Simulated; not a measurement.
# NiS: spin-wave dispersion

NiS in the hexagonal space group P6₃/mmc; a = 3.430 Å and c = 5.340 Å. Magnons computed with PBEsol with a Hubbard term (U − J = 6.0 eV on Ni, a chosen value on which the result depends), from exchange couplings between the atomic moments.

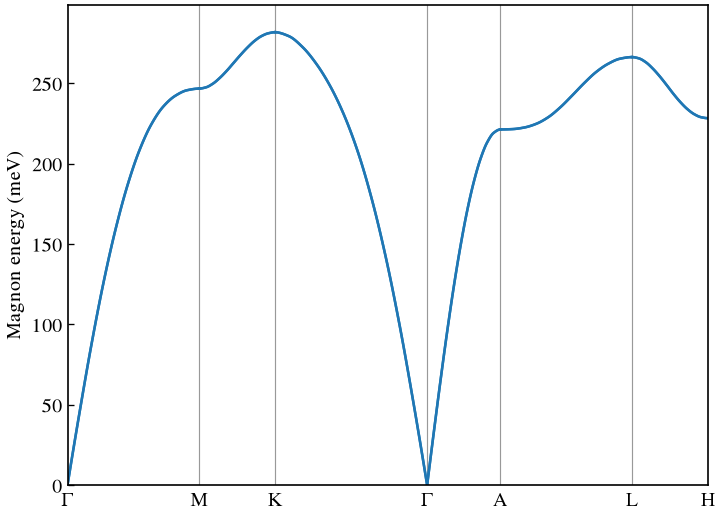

The order computed is antiferromagnetic, with moments of 1.31 μB on Ni. It is the lowest of the few orders that were tried for this material, which needn't be the order found in nature. Two branches, one for each magnetic atom of the cell and coinciding, reach up to 281.8 meV, at K. From Γ towards M the energy starts out roughly in proportion to the wavevector, as it should in an antiferromagnet. Spin–orbit coupling, which would open a small gap at Γ, is left out.

Cost of the run (SCF, exchange couplings and bands, from a saved state, PBEsol+U, spin-polarised, NiS, 4 atoms, k-mesh 10×10×6, cutoff 420 eV): 13 min of wall time on 4 threads of Arm Neoverse V1, shared host. The earlier runs whose files it reads are not counted.
